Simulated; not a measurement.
**Single-point calculation of SrCaAl$_{4}$ (charge +0.25)**

System: SrCaAl$_{4}$ (F-43m, 6 atoms in the cell, total charge +0.25).
Method: DFT PBEsol, scalar-relativistic, plane waves, PAW, no spin polarisation.

The structure derives from a Materials Project entry. Figures and captions count atoms from 1; the log counts them from 0 in places.

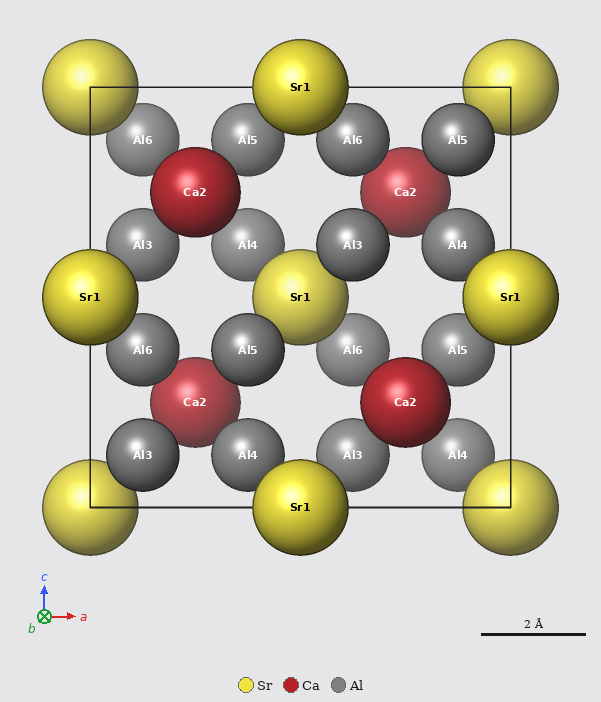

**Figure 1.** The input geometry (spheres-only view of the cell 4 times as large as that of the calculation, set on its symmetry axes, along the b axis; atoms are numbered from 1 in the order of the input). An atom can appear more than once, as a periodic image.

The input
```yaml
crystal:
  lattice:
    - [0.0, 4.06758949, 4.06758949]
    - [4.06758949, 0.0, 4.06758949]
    - [4.06758949, 4.06758949, 0.0]
  atoms:
    - { symbol: Sr, position: [0.5, 0.5, 0.5] }
    - { symbol: Ca, position: [0.25, 0.25, 0.25] }
    - { symbol: Al, position: [0.87511485, 0.87511485, 0.37465544] }
    - { symbol: Al, position: [0.37465544, 0.87511485, 0.87511485] }
    - { symbol: Al, position: [0.87511485, 0.87511485, 0.87511485] }
    - { symbol: Al, position: [0.87511485, 0.37465544, 0.87511485] }
total_charge: 0.25
basis:
  ecutwfc: 420
  fft_grid_basis: typed
kpoints:
  mp_grid: { grid: [8, 8, 8] }
hamiltonian:
  xc: pbesol
  pseudopotentials: { kind: paw }
scf:
  occupations: { method: gaussian, width: 0.05 }
output:
  forces: true
  stress: true
  eigenvalues: true
  bader: true
  write_density: true
  volumetric_format: npy
```

Run on 2 threads of Arm Neoverse N1, 98 GiB of memory available, shared host.

Launched with:
```bash
dft run input.yaml --threads 2 --pin off --max-ram 4096MiB --backend cpu --events-out ev --progress --plain --runs-dir out
```

Output
```
Engine: dft, aarch64-unknown-linux-gnu
Pseudopotentials: kind: paw
Pseudopotential: Sr, paw, valence charge 10, recommended cutoff 420 eV (normal), Sr.paw
Pseudopotential: Ca, paw, valence charge 10, recommended cutoff 420 eV (normal), Ca.paw
Pseudopotential: Al, paw, valence charge 3, recommended cutoff 420 eV (normal), Al.paw
Functional definition: PBEsol
  exchange = pbesol_x
  correlation = pbesol_c
Crystal: 6 atoms, lattice volume = 134.599 Å³
Basis set: ecut = 420 eV, 2685 PW (Γ), exchange–correlation on 80×80×80 points (8 copies of the dense FFT grid, shifted against one another)
Bands: 22, of which v1, the nominal top of the filled ones, is band 16 counted from 1 (15 counted from 0)
Symmetry: 24 space group operations
Space group: F-43m (ITA 216), of the structure as read, at distance tolerance 5.1e-5 Å
k-points: 29 of 512 (time reversal used)
Non-local potential: Sr, projectors of the file, l = 0: 3, l = 1: 2, l = 2: 2
Non-local potential: Ca, projectors of the file, l = 0: 3, l = 1: 2, l = 2: 2
Non-local potential: Al, projectors of the file, l = 0: 2, l = 1: 2, l = 2: 1
PAW form: soft (Blöchl's): semilocal exchange-correlation on the pseudo side does not see the compensation charge
PAW frozen core: Sr, regenerated for the run's functional, and the local potential with it (the file was generated under x = pbe(κ = 0.804, μ = 0.2195149727645171), c = pbe(β = 0.06672455060314922))
PAW frozen core: Ca, regenerated for the run's functional, and the local potential with it (the file was generated under x = pbe(κ = 0.804, μ = 0.2195149727645171), c = pbe(β = 0.06672455060314922))
PAW frozen core: Al, regenerated for the run's functional, and the local potential with it (the file was generated under x = pbe(κ = 0.804, μ = 0.2195149727645171), c = pbe(β = 0.06672455060314922))
PAW one-centre angular grid: Sr, 110 points (default); XC on 64 Gauss nodes
PAW one-centre angular grid: Ca, 110 points (default); XC on 64 Gauss nodes
PAW one-centre angular grid: Al, 110 points (default); XC on 64 Gauss nodes
Initial density: superposition of atomic densities (neutral atoms scaled as one to the charged cell's electrons: chi_scale 0, normalization atom), corrected by the library's trained network
Initial wavefunctions: pseudopotential atomic-orbital guess
Functional: x = pbesol(κ = 0.804, μ = 0.12345679012345678), c = pbesol(β = 0.046)
SCF iter   1: F=—  HF=-7387.799640 eV  |F-HF|=—  |Δ(HF+E_count)|=         —  Δρ=7.07e-3  dr2=1.39e-1  ethr=1.77e-3  ⟨swp⟩=9.8  Hψ=4454  notcnv=0
preconditioner: auto → Kerker (q_TF=auto, 2.145 Å⁻¹)  [metal: Δε(μ)=0.017 eV  Ē_g=5.003 eV  σ=0.050 eV  W_gap=0.19  n_scr=14 (ndim 8)  ℏωp=12.7 eV  f_vac=0.000  D(μ)=5.32/eV (n_scr^D=50)]
SCF iter   2: F=—  HF=-7387.762509 eV  |F-HF|=—  |Δ(HF+E_count)|=   3.71e-2  Δρ=3.21e-3  dr2=3.90e-2  ethr=4.39e-4  ⟨swp⟩=3.4  Hψ=1353  notcnv=0  defer=37
SCF iter   3: F=—  HF=-7387.748876 eV  |F-HF|=—  |Δ(HF+E_count)|=   1.36e-2  Δρ=8.56e-4  dr2=1.71e-3  ethr=1.23e-4  ⟨swp⟩=3.3  Hψ=1200  notcnv=0  defer=38
SCF iter   4: F=—  HF=-7387.748412 eV  |F-HF|=—  |Δ(HF+E_count)|=   4.64e-4  Δρ=1.89e-4  dr2=4.62e-5  ethr=5.40e-6  ⟨swp⟩=2.3  Hψ=887  notcnv=0  defer=38
SCF iter   5: F=—  HF=-7387.748461 eV  |F-HF|=—  |Δ(HF+E_count)|=   4.89e-5  Δρ=2.96e-5  dr2=1.17e-6  ethr=1.45e-7  ⟨swp⟩=2.9  Hψ=1142  notcnv=0  defer=38
SCF iter   6: F=-7387.748461 eV  HF=-7387.748461 eV  |F-HF|=1.30e-8  |Δ(HF+E_count)|=   1.21e-7  Δρ=3.21e-6  dr2=2.86e-8  ethr=3.15e-10  ⟨swp⟩=11.0  Hψ=3550  notcnv=0
SCF 1 converged in 6 iterations: F = -7387.748461 eV  dr2 = 2.86e-8
  greatest PAW one-centre occupation: 0.995 electrons in one spin orbital (limit 2), on the Ca atom at site 1 (counted from 0), in its partial waves of l = 0
SCF converged after 6 iterations
Free energy (F): -7387.748461 eV
Harris-Foulkes:  -7387.748461 eV  (|F-HF|=1.30e-8)
Internal energy: -7387.742582 eV  (E = F + TS)
E sigma→0 (E₀):  -7387.745522 eV
Entropy (-TS):   -0.005879 eV (-0.980 meV/atom)
Fermi energy:    7.234030 eV
--- Per-component energies (eV) ---
  E_band       = -202.418274
  E_kinetic    = 608.668930
  E_local      = -1515.022044  (includes V_loc(G=0)·N_el)
  E_nonlocal   = 309.423382
  E_hartree    = 479.097860
  E_xc         = -460.851002
  E_vxc        = -443.048232  (∫ρ·V_xc dr)
  E_paw        = -5299.906306  (= ΣΔE_a)
  E_vpaw       = -120.637160  (= ΣTr[D̂ρ^β])
  E_aug_tail   = -0.000017  (compensation charges beyond the density's cutoff)
  E_ewald      = -1509.483083
  E_core_change = 0.329698  (= ΣΔE_core)
  E_smearing   = -0.005879  (= −TS)
  E_closure    = 0.000000  (closes the sum)
  E_deformation_potential = 3.655976  (in the stress; not in F)
  Σ components = -7387.748461   (vs F -7387.748461, Δ=0.00e0)
--- Forces (eV/Å), atoms counted from 1 ---
  atom   1  Sr     0.00000000    -0.00000000     0.00000000
  atom   2  Ca    -0.00000000     0.00000000     0.00000000
  atom   3  Al    -0.00206848    -0.00206848     0.00206848
  atom   4  Al     0.00206848    -0.00206848    -0.00206848
  atom   5  Al     0.00206848     0.00206848     0.00206848
  atom   6  Al    -0.00206848     0.00206848    -0.00206848
  max |Σ_I F_I| component: 1.33e-16 eV/Å
--- Stress (GPa, compression-positive) ---
        0.408425       0.000000      -0.000000
        0.000000       0.408425       0.000000
       -0.000000       0.000000       0.408425
  P = ⅓ Tr σ = 0.4084 GPa (4.084 kbar)
--- Band table (eV; the first three rows and the last of 29) ---
  k-point 0: bands = ["-33.3963", "-27.5308", "-14.5362", "-14.5362", "-14.5362", "-9.6843", "-9.6843", "-9.6843", "-1.1506", "4.0048", "4.9068", "4.9068", "4.9068", "5.4802", "5.4802", "5.4802", "6.1665", "6.1665", "8.3389", "10.3190", "10.3190", "10.3190"]
  k-point 1: bands = ["-33.3962", "-27.5308", "-14.5365", "-14.5363", "-14.5363", "-9.6874", "-9.6844", "-9.6844", "-1.0455", "3.3997", "4.6577", "4.6577", "4.8268", "5.6351", "5.6351", "6.0800", "6.4336", "6.4336", "8.7507", "9.9460", "10.3412", "10.3412"]
  k-point 2: bands = ["-33.3962", "-27.5308", "-14.5374", "-14.5367", "-14.5367", "-9.6948", "-9.6846", "-9.6846", "-0.7454", "2.4708", "4.3177", "4.3177", "4.6024", "5.8373", "5.8373", "7.0384", "7.0384", "7.1929", "9.1840", "9.6894", "10.4507", "10.4507"]
  k-point 28: bands = ["-33.3961", "-27.5309", "-14.5400", "-14.5389", "-14.5358", "-9.6979", "-9.6959", "-9.6875", "0.6770", "0.7740", "3.1176", "3.2363", "6.2158", "6.2575", "6.3784", "6.4915", "8.5358", "8.5760", "9.6051", "9.6575", "10.2760", "10.3660"]
--- Bader charges: 6 sites ---
  site symbol  charge [e]  shift [e]
     0     Sr      1.1081     0.0000
     1     Ca      1.2148     0.0000
     2     Al     -0.5182     0.0000
     3     Al     -0.5182     0.0000
     4     Al     -0.5182     0.0000
     5     Al     -0.5182     0.0000
  estimated error of the sums over rays = 3.2e-4 e
```

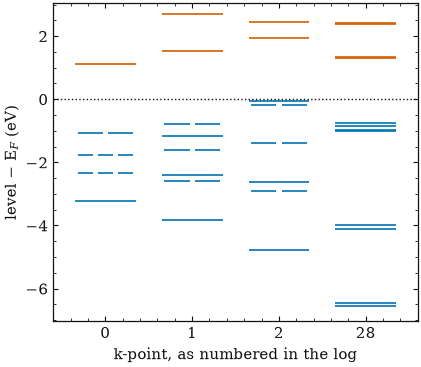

**Figure 2.** Kohn–Sham levels near the Fermi level (dotted) at the few k-points that the log prints; levels within 0.02 eV of each other stand side by side. The system is metallic on the full mesh.

Key numbers

- outcome: converged
- space group (tolerance 0.01 Å): F-43m (216)
- electrons treated: 31.750
- free energy: −7387.7485 eV
- Fermi energy: 7.234 eV
- gap on the k-point mesh: none (metallic)
- pressure: 0.41 GPa
- largest force (length of the vector): 0.004 eV/Å
- wall time: 26 s (CPU time 51 s)
- peak memory: 0.37 GiB

Notes

The cell is charged and computed with a neutralising background, so its energy and pressure depend on the cell and aren't those of a real crystal.
